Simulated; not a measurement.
# TiNH2 (doublet): wB97M-V, B2PLYP, RPA-PBE over vertical spin and charge gaps and displaced geometries, def2-SVP

Aim: run TiNH2 (doublet) with these functionals over vertical spin and charge gaps and displaced geometries, and hold them against the top wave-function level at the same points.

The runs use an electronic-structure code, Gaussian basis; def2-SVP, all electrons in the functionals, frozen cores in the correlation of double hybrids and RPA.

The runs, in order: wB97M-V, B2PLYP, RPA-PBE, at charge 0, doublet; charge 0, quartet; charge 1, singlet; charge 1, triplet; displaced geometry v1; displaced geometry v2.

24 further runs of the same task are left out: 7 for a known fault of the program, 5 that didn't finish, 12 set aside as unsound or not needed.

### Step 1. The system

The geometry is a PBE0/def2-TZVP stationary point (not a proven minimum).

4 atoms, charge 0, spin multiplicity 2.

Atoms are counted from 1 here; the program's logs count them from 0.

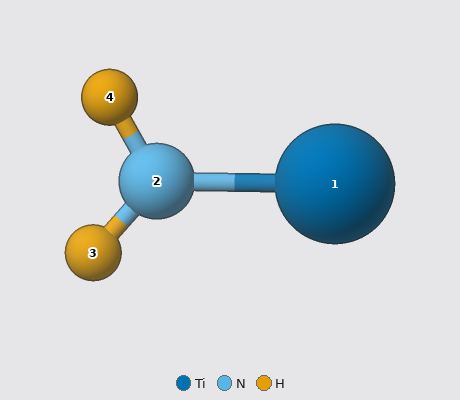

The structure; colours as in the key; atoms are numbered from 1 in the order of the file.

No dispersion term is added; wB97M-V holds VV10 nonlocal correlation.

The geometry shown and the zero of energy belong to the point charge 0, doublet. The yardstick, UCCSD(T), and other wave-function levels (R restricted, U unrestricted, valence and pair active spaces) come from earlier runs.

### Step 2. wB97M-V, charge 0, doublet

Contents of in.yaml:

```yaml
crystal:
  periodic: [false, false, false]
  atoms:
    - {symbol: Ti, position_ang: [0.000000, 0.000058, 0.488624]}
    - {symbol: N, position_ang: [0.000000, 0.006608, -1.386218]}
    - {symbol: H, position_ang: [0.000000, 0.775484, -2.042665]}
    - {symbol: H, position_ang: [0.000000, -0.870061, -1.898661]}
basis:
  gaussian: {orbitals: def2-SVP}
magnetization: {spin_polarized: true, initial_magnetization: 1}
hamiltonian: {xc: {name: wB97M-V}}
output: {orbitals: {seedname: orbitals}}
```

On the command line:

```bash
$ dft run in.yaml --threads 1 --pin off --events-out ev --progress --plain --max-ram 2393MiB
```

The program printed, cut to the lines that bear on the results:

```text
Functional definition: wB97M-V
  name "wB97M-V"
  cite "Mardirossian & Head-Gordon, J. Chem. Phys. 144, 214110 (2016) doi:10.1063/1.4952647"
  cite "Becke, J. Chem. Phys. 107, 8554 (1997) doi:10.1063/1.475007"
  cite "Vydrov & Van Voorhis, J. Chem. Phys. 133, 244103 (2010) doi:10.1063/1.3521275"
  # Of w^i u^j: cxij and so on, Table III.
[...]
  gx(w, u) = 1 - cx + cx01*u + cx10*w
  gss(w, u) = css00 + css04*u^4 + css10*w + css20*w^2 + css43*w^4*u^3
  gos(w, u) = cos00 + cos10*w + (cos20 + cos21*u)*w^2 + (cos60 + cos61*u)*w^6
[...]
      + integral(e_c_pw_mod_opposite_spin*gos(b97_w_opposite, b97_u_opposite)) + vv10(b, c)
597 factors; integrals over basis functions are off by at most 1.4e-3 eV
135 factors; integrals over basis functions are off by at most 2.9e-4 eV
[...]
mean field -24629.24862847 eV, -905.1081927920 hartree, gradient 3.0e-6 eV, S^2 0.922009; 6 other end points of the search recorded, 0 dependent functions left out
reference -24629.24868537 eV, -905.1081948829 hartree; 16, 15 occupied and 39, 40 virtual orbitals, 597 factors
Total energy: -24629.24868537 eV, -905.1081948829 hartree
```

Wall time 2.7 min (1 thread of Arm Neoverse V2, shared host); peak memory 0.29 GiB.

From the report: ⟨S²⟩ of the determinant 0.922 (pure doublet: 0.75).

### Step 3. wB97M-V, charge 0, quartet

Edit in.yaml of step 2 so:

```diff
@@ -9,4 +9,4 @@
   gaussian: {orbitals: def2-SVP}
-magnetization: {spin_polarized: true, initial_magnetization: 1}
+magnetization: {spin_polarized: true, initial_magnetization: 3}
 hamiltonian: {xc: {name: wB97M-V}}
-output: {orbitals: {seedname: orbitals}}
+output: {forces: true, orbitals: {seedname: orbitals}}
```

Launched as before.

The program printed, cut to the lines that bear on the results:

```text
Functional definition: wB97M-V
  name "wB97M-V"
  cite "Mardirossian & Head-Gordon, J. Chem. Phys. 144, 214110 (2016) doi:10.1063/1.4952647"
  cite "Becke, J. Chem. Phys. 107, 8554 (1997) doi:10.1063/1.475007"
  cite "Vydrov & Van Voorhis, J. Chem. Phys. 133, 244103 (2010) doi:10.1063/1.3521275"
  # Of w^i u^j: cxij and so on, Table III.
[...]
  gx(w, u) = 1 - cx + cx01*u + cx10*w
  gss(w, u) = css00 + css04*u^4 + css10*w + css20*w^2 + css43*w^4*u^3
  gos(w, u) = cos00 + cos10*w + (cos20 + cos21*u)*w^2 + (cos60 + cos61*u)*w^6
[...]
      + integral(e_c_pw_mod_opposite_spin*gos(b97_w_opposite, b97_u_opposite)) + vv10(b, c)
597 factors; integrals over basis functions are off by at most 1.4e-3 eV
135 factors; integrals over basis functions are off by at most 2.9e-4 eV
[...]
mean field -24629.30694725 eV, -905.1103359676 hartree, gradient 6.0e-9 eV, S^2 3.755568; 3 other end points of the search recorded, 0 dependent functions left out
[...]
reference -24629.30700150 eV, -905.1103379611 hartree; 17, 14 occupied and 38, 41 virtual orbitals, 597 factors
Total energy: -24629.30700150 eV, -905.1103379611 hartree
Atom 0 at     0.000000     0.000058     0.488624 Å, force    -0.000000     0.059233     0.935941 eV/Å
Atom 1 at     0.000000     0.006608    -1.386218 Å, force    -0.000000    -0.130345    -0.218323 eV/Å
Atom 2 at     0.000000     0.775484    -2.042665 Å, force     0.000000     0.206824    -0.351345 eV/Å
Atom 3 at     0.000000    -0.870061    -1.898661 Å, force     0.000000    -0.135712    -0.366273 eV/Å
Dipole moment:    -0.000000    -0.017786     0.068728 e Å
```

Wall time 78 s (1 thread of Arm Neoverse V2, shared host); peak memory 0.28 GiB.

From the report: ⟨S²⟩ of the determinant 3.756 (pure quartet: 3.75).

From charge 0, doublet: -5.6 kJ/mol.

### Step 4. wB97M-V, charge 1, singlet

Edit in.yaml of step 3 so:

```diff
@@ -9,4 +9,5 @@
   gaussian: {orbitals: def2-SVP}
-magnetization: {spin_polarized: true, initial_magnetization: 3}
+total_charge: 1
+magnetization: {spin_polarized: true, initial_magnetization: 0}
 hamiltonian: {xc: {name: wB97M-V}}
-output: {forces: true, orbitals: {seedname: orbitals}}
+output: {orbitals: {seedname: orbitals}}
```

The command is unchanged.

The program printed, cut to the lines that bear on the results:

```text
Functional definition: wB97M-V
  name "wB97M-V"
  cite "Mardirossian & Head-Gordon, J. Chem. Phys. 144, 214110 (2016) doi:10.1063/1.4952647"
  cite "Becke, J. Chem. Phys. 107, 8554 (1997) doi:10.1063/1.475007"
  cite "Vydrov & Van Voorhis, J. Chem. Phys. 133, 244103 (2010) doi:10.1063/1.3521275"
  # Of w^i u^j: cxij and so on, Table III.
[...]
  gx(w, u) = 1 - cx + cx01*u + cx10*w
  gss(w, u) = css00 + css04*u^4 + css10*w + css20*w^2 + css43*w^4*u^3
  gos(w, u) = cos00 + cos10*w + (cos20 + cos21*u)*w^2 + (cos60 + cos61*u)*w^6
[...]
      + integral(e_c_pw_mod_opposite_spin*gos(b97_w_opposite, b97_u_opposite)) + vv10(b, c)
597 factors; integrals over basis functions are off by at most 1.4e-3 eV
135 factors; integrals over basis functions are off by at most 2.9e-4 eV
[...]
mean field -24623.04274876 eV, -904.8801309192 hartree, gradient 2.8e-6 eV, S^2 0.990400; 5 other end points of the search recorded, 0 dependent functions left out
reference -24623.04281101 eV, -904.8801332066 hartree; 15, 15 occupied and 40, 40 virtual orbitals, 597 factors
Total energy: -24623.04281101 eV, -904.8801332066 hartree
```

Wall time 63 s (1 thread of Arm Neoverse V2, shared host); peak memory 0.28 GiB.

From the report: ⟨S²⟩ of the determinant 0.990 (pure singlet: 0.00). The determinant is far from a pure spin state, so its energy mixes those of several spin states (harmless only where they are near-degenerate, as at dissociation).

From charge 0, doublet: +598.8 kJ/mol.

### Step 5. wB97M-V, charge 1, triplet

Edit in.yaml of step 4 so:

```diff
@@ -10,4 +10,4 @@
 total_charge: 1
-magnetization: {spin_polarized: true, initial_magnetization: 0}
+magnetization: {spin_polarized: true, initial_magnetization: 2}
 hamiltonian: {xc: {name: wB97M-V}}
-output: {orbitals: {seedname: orbitals}}
+output: {forces: true, orbitals: {seedname: orbitals}}
```

The command is unchanged.

The program printed, cut to the lines that bear on the results:

```text
Functional definition: wB97M-V
  name "wB97M-V"
  cite "Mardirossian & Head-Gordon, J. Chem. Phys. 144, 214110 (2016) doi:10.1063/1.4952647"
  cite "Becke, J. Chem. Phys. 107, 8554 (1997) doi:10.1063/1.475007"
  cite "Vydrov & Van Voorhis, J. Chem. Phys. 133, 244103 (2010) doi:10.1063/1.3521275"
  # Of w^i u^j: cxij and so on, Table III.
[...]
  gx(w, u) = 1 - cx + cx01*u + cx10*w
  gss(w, u) = css00 + css04*u^4 + css10*w + css20*w^2 + css43*w^4*u^3
  gos(w, u) = cos00 + cos10*w + (cos20 + cos21*u)*w^2 + (cos60 + cos61*u)*w^6
[...]
      + integral(e_c_pw_mod_opposite_spin*gos(b97_w_opposite, b97_u_opposite)) + vv10(b, c)
597 factors; integrals over basis functions are off by at most 1.4e-3 eV
135 factors; integrals over basis functions are off by at most 2.9e-4 eV
[...]
mean field -24623.48265046 eV, -904.8962970084 hartree, gradient 2.2e-8 eV, S^2 2.012022; 5 other end points of the search recorded, 0 dependent functions left out
[...]
reference -24623.48271251 eV, -904.8962992886 hartree; 16, 14 occupied and 39, 41 virtual orbitals, 597 factors
Total energy: -24623.48271251 eV, -904.8962992886 hartree
Atom 0 at     0.000000     0.000058     0.488624 Å, force    -0.000000     0.061561    -0.338880 eV/Å
Atom 1 at     0.000000     0.006608    -1.386218 Å, force    -0.000000    -0.123285     1.064428 eV/Å
Atom 2 at     0.000000     0.775484    -2.042665 Å, force     0.000000     0.277190    -0.361226 eV/Å
Atom 3 at     0.000000    -0.870061    -1.898661 Å, force    -0.000000    -0.215466    -0.364322 eV/Å
Dipole moment:    -0.000000     0.000714     0.836417 e Å
```

Wall time 69 s (1 thread of Arm Neoverse V2, shared host); peak memory 0.28 GiB.

From the report: ⟨S²⟩ of the determinant 2.012 (pure triplet: 2.00).

From charge 0, doublet: +556.3 kJ/mol.

### Step 6. wB97M-V, displaced geometry v1

Contents of in.yaml:

```yaml
crystal:
  periodic: [false, false, false]
  atoms:
    - {symbol: Ti, position_ang: [0.000317, 0.003226, 0.492295]}
    - {symbol: N, position_ang: [-0.000516, -0.006367, -1.393700]}
    - {symbol: H, position_ang: [0.047448, 0.821819, -2.092760]}
    - {symbol: H, position_ang: [-0.055329, -0.886540, -1.918954]}
basis:
  gaussian: {orbitals: def2-SVP}
magnetization: {spin_polarized: true, initial_magnetization: 1}
hamiltonian: {xc: {name: wB97M-V}}
output: {forces: true, orbitals: {seedname: orbitals}}
```

Launched as before.

The program printed, cut to the lines that bear on the results:

```text
Functional definition: wB97M-V
  name "wB97M-V"
  cite "Mardirossian & Head-Gordon, J. Chem. Phys. 144, 214110 (2016) doi:10.1063/1.4952647"
  cite "Becke, J. Chem. Phys. 107, 8554 (1997) doi:10.1063/1.475007"
  cite "Vydrov & Van Voorhis, J. Chem. Phys. 133, 244103 (2010) doi:10.1063/1.3521275"
  # Of w^i u^j: cxij and so on, Table III.
[...]
  gx(w, u) = 1 - cx + cx01*u + cx10*w
  gss(w, u) = css00 + css04*u^4 + css10*w + css20*w^2 + css43*w^4*u^3
  gos(w, u) = cos00 + cos10*w + (cos20 + cos21*u)*w^2 + (cos60 + cos61*u)*w^6
[...]
      + integral(e_c_pw_mod_opposite_spin*gos(b97_w_opposite, b97_u_opposite)) + vv10(b, c)
597 factors; integrals over basis functions are off by at most 1.4e-3 eV
135 factors; integrals over basis functions are off by at most 2.9e-4 eV
[...]
mean field -24629.15232482 eV, -905.1046536980 hartree, gradient 3.2e-9 eV, S^2 0.950111; 7 other end points of the search recorded, 0 dependent functions left out
[...]
reference -24629.15238193 eV, -905.1046557969 hartree; 16, 15 occupied and 39, 40 virtual orbitals, 597 factors
Total energy: -24629.15238193 eV, -905.1046557969 hartree
Atom 0 at     0.000317     0.003226     0.492295 Å, force     0.001976     0.026696    -0.725444 eV/Å
Atom 1 at    -0.000516    -0.006367    -1.393700 Å, force     0.091524     1.626409    -0.934573 eV/Å
Atom 2 at     0.047448     0.821819    -2.092760 Å, force    -0.110345    -1.915088     1.591915 eV/Å
Atom 3 at    -0.055329    -0.886540    -1.918954 Å, force     0.016845     0.261983     0.068102 eV/Å
Dipole moment:    -0.000914    -0.000565    -0.036860 e Å
```

It took 4 min on 1 thread of Arm Neoverse V2, shared host; peak memory 0.29 GiB.

From the report: ⟨S²⟩ of the determinant 0.950 (pure doublet: 0.75).

From charge 0, doublet: +9.3 kJ/mol.

### Step 7. wB97M-V, displaced geometry v2

Contents of in.yaml:

```yaml
crystal:
  periodic: [false, false, false]
  atoms:
    - {symbol: Ti, position_ang: [0.037619, -0.000147, 0.485687]}
    - {symbol: N, position_ang: [-0.127255, 0.014777, -1.377561]}
    - {symbol: H, position_ang: [-0.050634, 0.751229, -2.042188]}
    - {symbol: H, position_ang: [0.032474, -0.949586, -1.879970]}
basis:
  gaussian: {orbitals: def2-SVP}
magnetization: {spin_polarized: true, initial_magnetization: 1}
hamiltonian: {xc: {name: wB97M-V}}
output: {orbitals: {seedname: orbitals}}
```

Launched as before.

The program printed, cut to the lines that bear on the results:

```text
Functional definition: wB97M-V
  name "wB97M-V"
  cite "Mardirossian & Head-Gordon, J. Chem. Phys. 144, 214110 (2016) doi:10.1063/1.4952647"
  cite "Becke, J. Chem. Phys. 107, 8554 (1997) doi:10.1063/1.475007"
  cite "Vydrov & Van Voorhis, J. Chem. Phys. 133, 244103 (2010) doi:10.1063/1.3521275"
  # Of w^i u^j: cxij and so on, Table III.
[...]
  gx(w, u) = 1 - cx + cx01*u + cx10*w
  gss(w, u) = css00 + css04*u^4 + css10*w + css20*w^2 + css43*w^4*u^3
  gos(w, u) = cos00 + cos10*w + (cos20 + cos21*u)*w^2 + (cos60 + cos61*u)*w^6
[...]
      + integral(e_c_pw_mod_opposite_spin*gos(b97_w_opposite, b97_u_opposite)) + vv10(b, c)
597 factors; integrals over basis functions are off by at most 1.3e-3 eV
135 factors; integrals over basis functions are off by at most 2.9e-4 eV
[...]
mean field -24629.11397525 eV, -905.1032443773 hartree, gradient 9.2e-6 eV, S^2 0.952765; 6 other end points of the search recorded, 0 dependent functions left out
reference -24629.11403213 eV, -905.1032464676 hartree; 16, 15 occupied and 39, 40 virtual orbitals, 597 factors
Total energy: -24629.11403213 eV, -905.1032464676 hartree
```

Run time: 1.7 min. Hardware: 1 thread of Arm Neoverse V2, shared host; peak memory 0.29 GiB.

From the report: ⟨S²⟩ of the determinant 0.953 (pure doublet: 0.75).

From charge 0, doublet: +13.0 kJ/mol.

### Step 8. B2PLYP, charge 0, doublet

Contents of in.yaml:

```yaml
crystal:
  periodic: [false, false, false]
  atoms:
    - {symbol: Ti, position_ang: [0.000000, 0.000058, 0.488624]}
    - {symbol: N, position_ang: [0.000000, 0.006608, -1.386218]}
    - {symbol: H, position_ang: [0.000000, 0.775484, -2.042665]}
    - {symbol: H, position_ang: [0.000000, -0.870061, -1.898661]}
basis:
  gaussian: {orbitals: def2-SVP}
magnetization: {spin_polarized: true, initial_magnetization: 1}
hamiltonian: {xc: {name: B2PLYP}}
correlation: {electrons: outside_noble_gas}
```

The command is unchanged.

The program printed, cut to the lines that bear on the results:

```text
Functional definition: B2PLYP
  name "B2PLYP"
  cite "Grimme, J. Chem. Phys. 124, 034108 (2006) doi:10.1063/1.2148954"
  cite "Becke, Phys. Rev. A 38, 3098 (1988) doi:10.1103/PhysRevA.38.3098"
  cite "Lee, Yang & Parr, Phys. Rev. B 37, 785 (1988) doi:10.1103/PhysRevB.37.785"
[...]
597 factors; integrals over basis functions are off by at most 1.4e-3 eV
[...]
mean field -24620.74727283 eV, -904.7957737346 hartree, gradient 2.5e-6 eV, S^2 1.573655; 9 other end points of the search recorded, 0 dependent functions left out
10 core orbitals not correlated: weight in the atoms' cores, before any rotation towards them, 0.996 or more for the frozen orbitals, at most 0.002 for the correlated occupied ones
reference -24620.74740799 eV, -904.7957787016 hartree; 6, 5 occupied and 39, 40 virtual orbitals, 597 factors
second order -7.61546621 eV of doubles, -0.00000000 eV of singles
Total energy: -24622.80358386 eV, -904.8713417713 hartree
```

It took 38 s on 1 thread of Arm Neoverse V2, shared host.

From the report: ⟨S²⟩ of the determinant 1.574 (pure doublet: 0.75). The determinant is far from a pure spin state, so its energy mixes those of several spin states (harmless only where they are near-degenerate, as at dissociation).

### Step 9. B2PLYP, charge 0, quartet

Edit in.yaml of step 8 so:

```diff
@@ -9,3 +9,3 @@
   gaussian: {orbitals: def2-SVP}
-magnetization: {spin_polarized: true, initial_magnetization: 1}
+magnetization: {spin_polarized: true, initial_magnetization: 3}
 hamiltonian: {xc: {name: B2PLYP}}
```

Same command.

The program printed, cut to the lines that bear on the results:

```text
Functional definition: B2PLYP
  name "B2PLYP"
  cite "Grimme, J. Chem. Phys. 124, 034108 (2006) doi:10.1063/1.2148954"
  cite "Becke, Phys. Rev. A 38, 3098 (1988) doi:10.1103/PhysRevA.38.3098"
  cite "Lee, Yang & Parr, Phys. Rev. B 37, 785 (1988) doi:10.1103/PhysRevB.37.785"
[...]
597 factors; integrals over basis functions are off by at most 1.4e-3 eV
[...]
mean field -24621.07080364 eV, -904.8076632726 hartree, gradient 3.0e-8 eV, S^2 3.754961; 7 other end points of the search recorded, 0 dependent functions left out
10 core orbitals not correlated: weight in the atoms' cores, before any rotation towards them, 0.996 or more for the frozen orbitals, at most 0.003 for the correlated occupied ones
reference -24621.07094197 eV, -904.8076683560 hartree; 7, 4 occupied and 38, 41 virtual orbitals, 597 factors
second order -7.28302033 eV of doubles, -0.00000000 eV of singles
Total energy: -24623.03735746 eV, -904.8799327924 hartree
```

Run time: 18 s. Hardware: 1 thread of Arm Neoverse V2, shared host.

From the report: ⟨S²⟩ of the determinant 3.755 (pure quartet: 3.75).

From charge 0, doublet: -22.6 kJ/mol.

### Step 10. B2PLYP, charge 1, singlet

Edit in.yaml of step 9 so:

```diff
@@ -9,3 +9,4 @@
   gaussian: {orbitals: def2-SVP}
-magnetization: {spin_polarized: true, initial_magnetization: 3}
+total_charge: 1
+magnetization: {spin_polarized: true, initial_magnetization: 0}
 hamiltonian: {xc: {name: B2PLYP}}
```

Launched as before.

The program printed, cut to the lines that bear on the results:

```text
Functional definition: B2PLYP
  name "B2PLYP"
  cite "Grimme, J. Chem. Phys. 124, 034108 (2006) doi:10.1063/1.2148954"
  cite "Becke, Phys. Rev. A 38, 3098 (1988) doi:10.1103/PhysRevA.38.3098"
  cite "Lee, Yang & Parr, Phys. Rev. B 37, 785 (1988) doi:10.1103/PhysRevB.37.785"
[...]
597 factors; integrals over basis functions are off by at most 1.4e-3 eV
[...]
mean field -24614.74058065 eV, -904.5750318684 hartree, gradient 2.7e-9 eV, S^2 0.993408; 7 other end points of the search recorded, 0 dependent functions left out
10 core orbitals not correlated: weight in the atoms' cores, before any rotation towards them, 0.998 or more for the frozen orbitals, at most 0.002 for the correlated occupied ones
reference -24614.74072476 eV, -904.5750371644 hartree; 5, 5 occupied and 40, 40 virtual orbitals, 597 factors
second order -7.56213918 eV of doubles, -0.00000000 eV of singles
Total energy: -24616.78250234 eV, -904.6500711064 hartree
```

Run time: 45 s. Hardware: 1 thread of Arm Neoverse V2, shared host.

From the report: ⟨S²⟩ of the determinant 0.993 (pure singlet: 0.00). The determinant is far from a pure spin state, so its energy mixes those of several spin states (harmless only where they are near-degenerate, as at dissociation).

From charge 0, doublet: +580.9 kJ/mol.

### Step 11. B2PLYP, charge 1, triplet

Edit in.yaml of step 10 so:

```diff
@@ -10,3 +10,3 @@
 total_charge: 1
-magnetization: {spin_polarized: true, initial_magnetization: 0}
+magnetization: {spin_polarized: true, initial_magnetization: 2}
 hamiltonian: {xc: {name: B2PLYP}}
```

Launched as before.

The program printed, cut to the lines that bear on the results:

```text
Functional definition: B2PLYP
  name "B2PLYP"
  cite "Grimme, J. Chem. Phys. 124, 034108 (2006) doi:10.1063/1.2148954"
  cite "Becke, Phys. Rev. A 38, 3098 (1988) doi:10.1103/PhysRevA.38.3098"
  cite "Lee, Yang & Parr, Phys. Rev. B 37, 785 (1988) doi:10.1103/PhysRevB.37.785"
[...]
597 factors; integrals over basis functions are off by at most 1.4e-3 eV
[...]
mean field -24615.26930455 eV, -904.5944621133 hartree, gradient 1.8e-6 eV, S^2 2.012553; 6 other end points of the search recorded, 0 dependent functions left out
10 core orbitals not correlated: weight in the atoms' cores, before any rotation towards them, 0.996 or more for the frozen orbitals, at most 0.002 for the correlated occupied ones
reference -24615.26944954 eV, -904.5944674416 hartree; 6, 4 occupied and 39, 41 virtual orbitals, 597 factors
second order -7.39875354 eV of doubles, -0.00000000 eV of singles
Total energy: -24617.26711299 eV, -904.6678802195 hartree
```

It took 13 s on 1 thread of Arm Neoverse V2, shared host.

From the report: ⟨S²⟩ of the determinant 2.013 (pure triplet: 2.00).

From charge 0, doublet: +534.2 kJ/mol.

### Step 12. B2PLYP, displaced geometry v1

Contents of in.yaml:

```yaml
crystal:
  periodic: [false, false, false]
  atoms:
    - {symbol: Ti, position_ang: [0.000317, 0.003226, 0.492295]}
    - {symbol: N, position_ang: [-0.000516, -0.006367, -1.393700]}
    - {symbol: H, position_ang: [0.047448, 0.821819, -2.092760]}
    - {symbol: H, position_ang: [-0.055329, -0.886540, -1.918954]}
basis:
  gaussian: {orbitals: def2-SVP}
magnetization: {spin_polarized: true, initial_magnetization: 1}
hamiltonian: {xc: {name: B2PLYP}}
correlation: {electrons: outside_noble_gas}
```

Launched as before.

The program printed, cut to the lines that bear on the results:

```text
Functional definition: B2PLYP
  name "B2PLYP"
  cite "Grimme, J. Chem. Phys. 124, 034108 (2006) doi:10.1063/1.2148954"
  cite "Becke, Phys. Rev. A 38, 3098 (1988) doi:10.1103/PhysRevA.38.3098"
  cite "Lee, Yang & Parr, Phys. Rev. B 37, 785 (1988) doi:10.1103/PhysRevB.37.785"
[...]
597 factors; integrals over basis functions are off by at most 1.4e-3 eV
[...]
mean field -24620.65116618 eV, -904.7922418802 hartree, gradient 6.7e-8 eV, S^2 1.646453; 8 other end points of the search recorded, 0 dependent functions left out
10 core orbitals not correlated: weight in the atoms' cores, before any rotation towards them, 0.996 or more for the frozen orbitals, at most 0.002 for the correlated occupied ones
reference -24620.65130140 eV, -904.7922468495 hartree; 6, 5 occupied and 39, 40 virtual orbitals, 597 factors
second order -7.60022291 eV of doubles, -0.00000000 eV of singles
Total energy: -24622.70336158 eV, -904.8676586704 hartree
```

Run time: 32 s. Hardware: 1 thread of Arm Neoverse V2, shared host.

From the report: ⟨S²⟩ of the determinant 1.646 (pure doublet: 0.75). The determinant is far from a pure spin state, so its energy mixes those of several spin states (harmless only where they are near-degenerate, as at dissociation).

From charge 0, doublet: +9.7 kJ/mol.

[end of part 1 of 2]
